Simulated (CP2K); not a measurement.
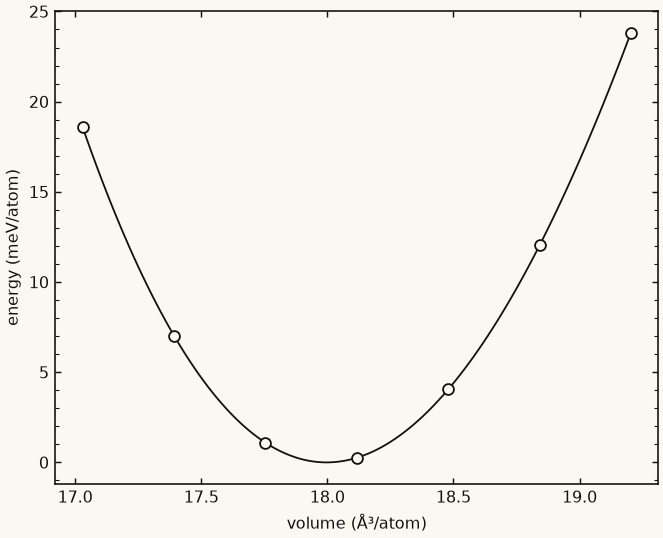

The plot gives the computed energy against volume for Sc₂C, space group P-3m1 (No. 164).

The given structure:
```yaml
crystal:
  lattice:
    - [3.33284, 0.00000, 0.00000]
    - [-1.66642, 2.88632, 0.00000]
    - [0.00000, 0.00000, 5.64987]
  atoms:
    - { symbol: Sc, position: [0.33333, 0.66667, 0.28244] }
    - { symbol: Sc, position: [0.66667, 0.33333, 0.71756] }
    - { symbol: C, position: [0.00000, 0.00000, 0.50000] }
```

How it was computed, with CP2K 2026.2: DFT in Gaussian orbitals with a plane-wave density, no spin polarisation; energies at scaled volumes of the given cell, shape and fractions fixed, counted from the fit's minimum, third-order Birch-Murnaghan fit. Level: PBE.

| setting | value |
| --- | --- |
| k mesh | 9×9×5 |
| occupations | Fermi–Dirac |
| smearing width | 0.05 eV |
| potentials | GTH PBE with UZH TZVP basis |
| density cutoff | 6123 eV |
| program settings | ngrids 4, basis sets Sc TZVP-MOLOPT-PBE-GTH-q11, basis sets C TZVP-MOLOPT-PBE-GTH-q4, cutoff ry 450 Ry, rel cutoff ry 60 Ry |

**Give the fitted equation-of-state parameters.**

A third-order Birch–Murnaghan fit gives V0 = 18.00 Å³/atom, B0 = 105 GPa and B′ = 3.8.

Caveats: shape and atomic fractions are frozen while scaling, which makes layered, chain and framework solids too stiff.

The PBE equation of state behind this (3 atoms in its input) took 13 min on one thread of Arm Neoverse V1. The host was shared, so the time is rough.
